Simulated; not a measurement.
# SiO2 (P3_121):Mg_Si, thermodynamic levels from a 72-atom cell, part 2 of 2

Charge states of Mg_Si in SiO2 (P3_121), set against the band edges. Model: a cell of 72 host atoms with 1 Si taken out and 1 Mg put in.

Place-levels on r2SCAN runs: charge-transition levels and formation energies with image-charge correction and potential alignment at the atomic sites; PAW set soft_1.

So far: The starting structure; What was run first; Levels against the band edges, r2SCAN.

### Step 3. Levels against the band edges, r2SCAN (continued)

Levels between the charges placed, in eV above the valence top:

```csv
,gap (eV),(+1/0),(0/−1),(−1/−2)
r2SCAN,6.60,0.22,1.15,2.34
```

Corrections by state:

| charge | moment (μB) | image terms and alignment (eV) | band filling (eV) | ε used | over the lowest of its charge, as the program ranks them, band filling apart (eV) |
| --- | --- | --- | --- | --- | --- |
| +1 | 3.0 | 0.301 | - | principal values (4.64, 4.64, 4.86) | 0.000 |
| 0 | 2.0 | 0.000 | - | - | 0.000 |
| −1 | 1.0 | 0.430 | - | principal values (4.64, 4.64, 4.86) | 0.000 |
| −2 | 0.0 | 1.625 | - | principal values (4.64, 4.64, 4.86) | 0.000 |
| +1 | 1.0 | 0.301 | - | principal values (4.64, 4.64, 4.86) | 0.012 |
| 0 | 0.0 | 0.000 | - | - | 0.522 |

The charged structures listed were also run neutral, and place-levels reads from each pair, by the potential or the spins, how wide the charge is by which they differ; that can be the carrier of either run.

| charge | rms radius (Å) | spread where it is widest against the cell (Å) | wide from (Å) | reading |
| --- | --- | --- | --- | --- |
| +1 | 2.2 | 1.61 | 1.88 | narrow |
| −1 | 2.7 | 1.43 | 1.48 | narrow |
| −2 | 3.5 | 2.51 | 1.88 | wide |

The neutral runs of these pairs need not share the spin of the lowest neutral state, and very wide values only mean spread over the cell.

From the program's caveats on the states, each cut to its opening words:

- charge +1 (3 μB): the far atoms show a dipole or second moment of the defect's charge, for which the correction takes or leaves out 0.059 eV: further moments aren't read, and [...]
- charge +1 (3 μB), +1 (1 μB): its displacements don't fall off away from the defect: farther atoms stand 0.072 Å off the host's places
- charge +1 (3 μB), 0 (2 μB), −1 (1 μB), +1 (1 μB): flagged: stability check not made
- charge 0 (2 μB): its displacements don't fall off away from the defect: farther atoms stand 0.08 Å off the host's places
- charge −1 (1 μB): its alignment with the host at atomic sites is doubtful: the mean over the far sites moves by -0.0508 eV from their farther parts to their nearer, more than [...]
- charge −1 (1 μB): its displacements don't fall off away from the defect: farther atoms stand 0.068 Å off the host's places
- charge −2: it parts from the run at its places by a charge that spreads by about 2.5 Å along one vector (1.9 Å or more is wide), by its potential at epsilon [2.49, 2.49, [...]
- charge −2: its alignment with the host at atomic sites is doubtful: the mean over the far sites moves by -0.1055 eV from their farther parts to their nearer, more than [...]
- charge −2: its displacements don't fall off away from the defect: farther atoms stand 0.074 Å off the host's places
- charge +1 (1 μB): the far atoms show a dipole or second moment of the defect's charge, for which the correction takes or leaves out 0.062 eV: further moments aren't read, and [...]
- charge 0: its displacements don't fall off away from the defect: farther atoms stand 0.071 Å off the host's places

Chemical potentials of the elements' reference phases, run alike. Formation energies (elemental references), with the Fermi level at the valence top and at the conduction bottom (gap 6.60 eV):

```
charge  at valence top (eV)  at conduction bottom (eV)  correction included (eV)
    +1                 7.20                      13.80                      0.30
     0                 7.42                       7.42                      0.00
    −1                 8.57                       1.97                      0.43
    −2                10.92                      -2.29                      1.62
```

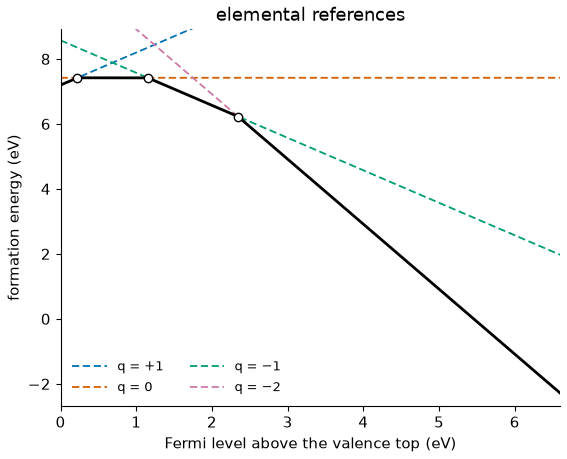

Formation energy against Fermi level; the thick line follows the lowest charge state and circles mark the transition levels.

### Step 4. The same at the relaxations' own k-points

The relaxations' own energies give the levels at their sampling, for comparison.

Input file levels.relax_mesh.yaml:

```yaml
host:
  run: host.relax.run
states: [qm2.relax.run, qm1_M1.relax.run, q0.relax.run, q0_M2.relax.run, qp1_M1.relax.run, qp1_M3.relax.run]
chemical_potentials:
  Si:
    energy: -639.06578
    dataset: <sha256 of the dataset>
  Mg:
    energy: -1926.407918
    dataset: "<sha256 of the dataset>"
```

Command:

```console
$ dft place-levels levels.relax_mesh.yaml -- --threads 8 --pin off --max-ram 15073MiB
```

What it wrote:

```text
(+1/0) 0.224 eV above the valence edge, 6.378 eV under the conduction edge
(0/-1) 1.155 eV above the valence edge, 5.447 eV under the conduction edge
(-1/-2) 2.341 eV above the valence edge, 4.260 eV under the conduction edge
formation energy of charge +1: +7.190 eV with the Fermi level at the valence edge
formation energy of charge 0: +7.415 eV with the Fermi level at the valence edge
formation energy of charge -1: +8.569 eV with the Fermi level at the valence edge
formation energy of charge -2: +10.911 eV with the Fermi level at the valence edge
  edges by r2scan, gap 6.602 eV; the host is sampled to repeats of 14.64 Å
[... the lines on each state left out ...]
```

Wall time 0.25 s (8 threads of Intel Xeon Platinum 8223CL at 3.00GHz (Skylake/Cascade Lake), shared host).

Levels between neighbouring charges, in eV above the valence top:

```csv
,gap (eV),(+1/0),(0/−1),(−1/−2)
"one point at (¼, ¼, ¼)",6.60,0.22,1.15,2.34
a 2×2×2 shifted mesh,6.60,0.22,1.15,2.34
```

Going from one point at (¼, ¼, ¼) to a 2×2×2 shifted mesh moves the levels that carry no band-filling term by up to 0.00 eV and formation energies against the elements by up to 0.01 eV.

### Step 5. Outcome

| Item | Value |
| --- | --- |
| gap of the host | 6.60 eV (r2SCAN) |
| level (plus 1/0) | 0.22 eV above the valence top |
| level (0/minus 1) | 1.15 eV above the valence top |
| level (minus 1/minus 2) | 2.34 eV above the valence top |
| lowest of the charges placed, just above the valence top (0.02 eV) | +1 |
| lowest of the charges placed, just below the conduction bottom (0.02 eV) | −2 |
| lowest formation energy at mid-gap of the charges run, elemental references | 4.31 eV |

What this shows: Of the charges placed (−2, −1, 0 and +1), the lowest changes at 0.22 eV (+1/0), 1.15 eV (0/−1) and 2.34 eV (−1/−2) above the valence top, in a gap of 6.60 eV. (+1/0) lies nearer to a band edge than the share of the finite-size correction in it (0.30 eV), and that correction holds for a localised charge alone. Charges above +1 and below −2 were not placed, so these runs say nothing of levels that involve them. States placed: +1 at 3 μB and 1 μB; 0 at 2 μB and 0 μB; −1 at 1 μB; −2 at 0 μB. Other spin states or structures, where not listed, weren't placed. Corrections reach 1.6 eV, so the cell is small for these charges and their levels are rough. Mg is taken at its element; compounds, which aren't counted here, bound the chemical potentials and would shift these formation energies. Going from one point at (¼, ¼, ¼) to a 2×2×2 shifted mesh moves the levels that carry no band-filling term by up to 0.00 eV and formation energies against the elements by up to 0.01 eV. The program doubts the alignment of potentials for at least one state, a sign that the cell is small. What this leaves open: r2SCAN makes the gap too small and tends to spread out bound carriers; where a gas molecule sets a chemical potential or the host's formation energy, its binding is uncorrected.

[Logs are printed without paths, hosts, clocks, repeated set-up lines and the standing remarks that a program may print on its own settings, such as how far it seeks lower states.]

[Hosts, paths, dates, database ids (printed as entryN), source tags and the programs' standing remarks are cut or masked in the printed files.]

[Where a table of states has a column of steps, it counts the stored structures, which are thinned; the runs took as many ionic steps or more.]

[A defect's name tells the site on which it was built; relaxed atoms can leave that site.]

[For some hosts the program warned that the k-mesh of the response run may be too coarse for force constants and the static dielectric constant; such warnings are not shown here.]
